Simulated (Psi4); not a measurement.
# COF2 (carbonyl fluoride) at revPBE/aug-cc-pVDZ

Aim: the vertical singlet–triplet gap of COF2 (carbonyl fluoride) at revPBE/aug-cc-pVDZ, from 2 runs. 

Program for the calculation: Psi4 1.11.

2 further runs of the same task are left out: 2 set aside as unsound or not needed.

**What was measured.**

From NIST CCCBDB, for the gas: dipole moment 0.95 D.

The results are compared with them further down.

### Step 1. The molecule

COF2 has 4 atoms, charge 0, and is taken as a singlet. As SMILES, `O=C(F)F`. The shape is that of a PBE0-D4/def2-TZVP optimisation.

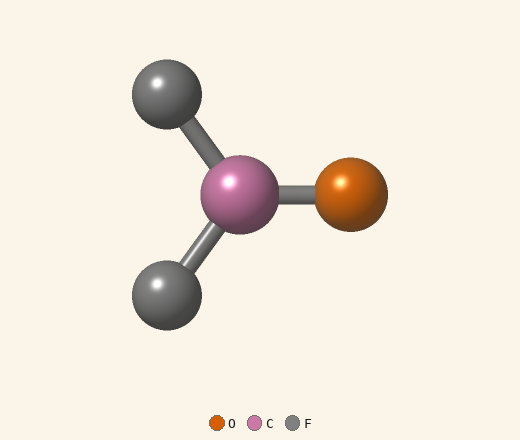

Viewed from a chosen angle; oxygen orange, carbon pink, fluorine grey.

### Step 2. Energy and forces at revPBE/aug-cc-pVDZ

Contents of run.py:

```python
import psi4

psi4.set_memory('2200 MB')
psi4.set_num_threads(1)
psi4.set_output_file('psi4.out', False)

geom = psi4.geometry("""
O
C 1 1.16875
F 2 1.309074 1 126.07761
F 2 1.30907 1 126.07782 3 -179.99993
symmetry c1
no_reorient
no_com
""")

psi4.set_options(dict(puream=True, e_convergence=1e-09, d_convergence=1e-08, scf_type='pk', dft_radial_points=99, dft_spherical_points=590))

e_tot, wfn = psi4.gradient('revpbe/aug-cc-pVDZ', molecule=geom, return_wfn=True)
print('gradient / Eh bohr^-1')
print(e_tot.np.round(6))
print(f'energy = {wfn.energy():.10f} Eh')
```

Launch:

```console
python run.py
```

psi4.out:

```text
[...]
  Running in c1 symmetry.
[...]
  Nuclear repulsion =  120.136421101656310
[...]
  Multiplicity = 1
[...]
  Nalpha       = 16
  Nbeta        = 16
[...]
    Number of basis functions: 92
[...]
   @RKS iter   1:  -312.78647020795660   -7.94728e-03   7.63629e-03 DIIS/ADIIS
[...]
   @RKS iter  12:  -312.96840742848667   -1.36424e-12   8.71605e-10 DIIS
[...]
    Orbital Energies [Eh]
    ---------------------
    Doubly Occupied:
       1A    -24.374433     2A    -24.374422     3A    -18.832592
       4A    -10.158114     5A     -1.250589     6A     -1.179954
       7A     -1.035071     8A     -0.638875     9A     -0.573347
      10A     -0.524859    11A     -0.489553    12A     -0.425825
      13A     -0.420874    14A     -0.404028    15A     -0.360674
      16A     -0.309389
[...]
  @RKS Final Energy:  -312.96840742848667
   => Energetics <=
    Nuclear Repulsion Energy =            120.1364211016563104
    One-Electron Energy =                -670.4696610369892369
    Two-Electron Energy =                 272.1634483287643889
    DFT Exchange-Correlation Energy =     -34.7986158219181547
    Empirical Dispersion Energy =           0.0000000000000000
    VV10 Nonlocal Energy =                  0.0000000000000000
    Total Energy =                       -312.9684074284866711
[...]
 Multipole Moments:
 ------------------------------------------------------------------------------------
     Multipole            Electronic (a.u.)      Nuclear  (a.u.)        Total (a.u.)
 ------------------------------------------------------------------------------------
 L = 1.  Multiply by 2.5417464519 to convert [e a0] to [Debye]
 Dipole X            :         -0.0000003            0.0000005            0.0000002
 Dipole Y            :          0.0000051            0.0000024            0.0000076
 Dipole Z            :          1.5887678           -1.1578537            0.4309141
 Magnitude           :                                                    0.4309141
[...]
  -Total Gradient:
     Atom            X                  Y                   Z
    ------   -----------------  -----------------  -----------------
       1       -0.000000066395    -0.000000137335     0.050950553706
       2        0.000000132366     0.000002328001    -0.009517308338
       3       -0.000000050731     0.028804381107    -0.020714645804
       4       -0.000000015535    -0.028806583230    -0.020716273614
[...]
```

Standard output:

```text
gradient / Eh bohr^-1
[[-0.0000e+00 -0.0000e+00  5.0951e-02]
 [ 0.0000e+00  2.0000e-06 -9.5170e-03]
 [-0.0000e+00  2.8804e-02 -2.0715e-02]
 [-0.0000e+00 -2.8807e-02 -2.0716e-02]]
energy = -312.9684074285 Eh
```

It took 42 s on 1 thread of Intel Xeon at 2.50GHz (Skylake/Cascade Lake), shared host; peak memory 0.94 GiB.

### Step 3. The triplet: the energy at U-revPBE/aug-cc-pVDZ

Contents of cf2o.dat:

```
memory 2.2 GB

molecule {
  0 3
  O     -1.242660    -0.157400     0.153910
  C     -0.091830    -0.011630     0.011370
  F      0.845490    -0.826670     0.424670
  F      0.488990     0.995700    -0.589960
  units angstrom
  symmetry c1
  no_reorient
  no_com
}

set basis aug-cc-pVDZ
set reference uks
set puream true
set e_convergence 1e-09
set d_convergence 1e-08
set scf_type pk
set dft_radial_points 99
set dft_spherical_points 590
set maxiter 100

energy_value, wavefunction = energy("revpbe", return_wfn=True)
oeprop(wavefunction, "DIPOLE", "MAYER_INDICES", "WIBERG_LOWDIN_INDICES", title="REVPBE")
print_variables()
```

Launch:

```console
psi4 -i cf2o.dat -o cf2o.out -n 1
```

cf2o.out:

```text
[...]
  Running in c1 symmetry.
[...]
  Nuclear repulsion =  120.136422940772263
[...]
  Multiplicity = 3
[...]
  Nalpha       = 17
  Nbeta        = 15
[...]
    Number of basis functions: 92
[...]
   @UKS iter   1:  -312.44541082448080    3.33112e-01   8.13222e-03 ADIIS/DIIS
[...]
   @UKS iter  13:  -312.72163112534918   -1.76215e-12   2.95613e-09 DIIS
[...]
   @S^2 Observed:                2.004007830E+00
[...]
    Orbital Energies [Eh]
    ---------------------
    Alpha Occupied:
       1A    -24.363692     2A    -24.363681     3A    -18.906637
       4A    -10.065071     5A     -1.235683     6A     -1.166363
       7A     -1.092898     8A     -0.624554     9A     -0.573934
      10A     -0.522306    11A     -0.518916    12A     -0.436873
      13A     -0.422833    14A     -0.410848    15A     -0.388477
      16A     -0.382453    17A     -0.068135
    Alpha Virtual:
      18A     -0.026407    19A      0.030434    20A      0.031059
      21A      0.031419    22A      0.100171    23A      0.116669
      24A      0.129267    25A      0.138140    26A      0.160608
[...]
  @UKS Final Energy:  -312.72163112534918
   => Energetics <=
    Nuclear Repulsion Energy =            120.1364229407722632
    One-Electron Energy =                -670.3470056723695052
    Two-Electron Energy =                 272.3271639825546799
    DFT Exchange-Correlation Energy =     -34.8382123763066431
    Empirical Dispersion Energy =           0.0000000000000000
    VV10 Nonlocal Energy =                  0.0000000000000000
    Total Energy =                       -312.7216311253491767
[...]
 Multipole Moments:
 ------------------------------------------------------------------------------------
     Multipole            Electronic (a.u.)      Nuclear  (a.u.)        Total (a.u.)
 ------------------------------------------------------------------------------------
 L = 1.  Multiply by 2.5417464519 to convert [e a0] to [Debye]
 Dipole X            :         -2.8867464            2.8687176           -0.0180287
 Dipole Y            :         -0.3656536            0.3633754           -0.0022781
 Dipole Z            :          0.3577074           -0.3554764            0.0022310
 Magnitude           :                                                    0.0183086
[...]
```

It took 35 s on 1 thread of Intel Xeon at 2.50GHz (Skylake/Cascade Lake), shared host; peak memory 0.94 GiB.

### Step 4. Summary of results

At revPBE/aug-cc-pVDZ:

| quantity | value |
| --- | --- |
| singlet: total energy | -312.96841 Eh |
| singlet: dipole moment | 1.10 D |
| singlet: HOMO energy | -8.42 eV |
| singlet: LUMO energy | -1.62 eV |
| singlet: HOMO–LUMO gap | 6.80 eV |
| singlet: largest force on an atom | 2.620 eV/Å |
| triplet: total energy | -312.72163 Eh |
| triplet: dipole moment | 0.05 D |
| triplet: HOMO energy (highest over α and β) | -1.85 eV |
| triplet: ⟨S²⟩ | 2.004 |
| vertical energy of the triplet above the singlet | 6.715 eV |

What this shows: At this shape the triplet lies 6.72 eV (648 kJ/mol) above the singlet. The largest force (singlet) is 2.62 eV/Å: the shape isn't a stationary point for this species at this level. At revPBE/aug-cc-pVDZ: Experiment gives 0.95 D for the dipole moment (NIST CCCBDB), so the computed value is 0.15 D (15 %) too high.
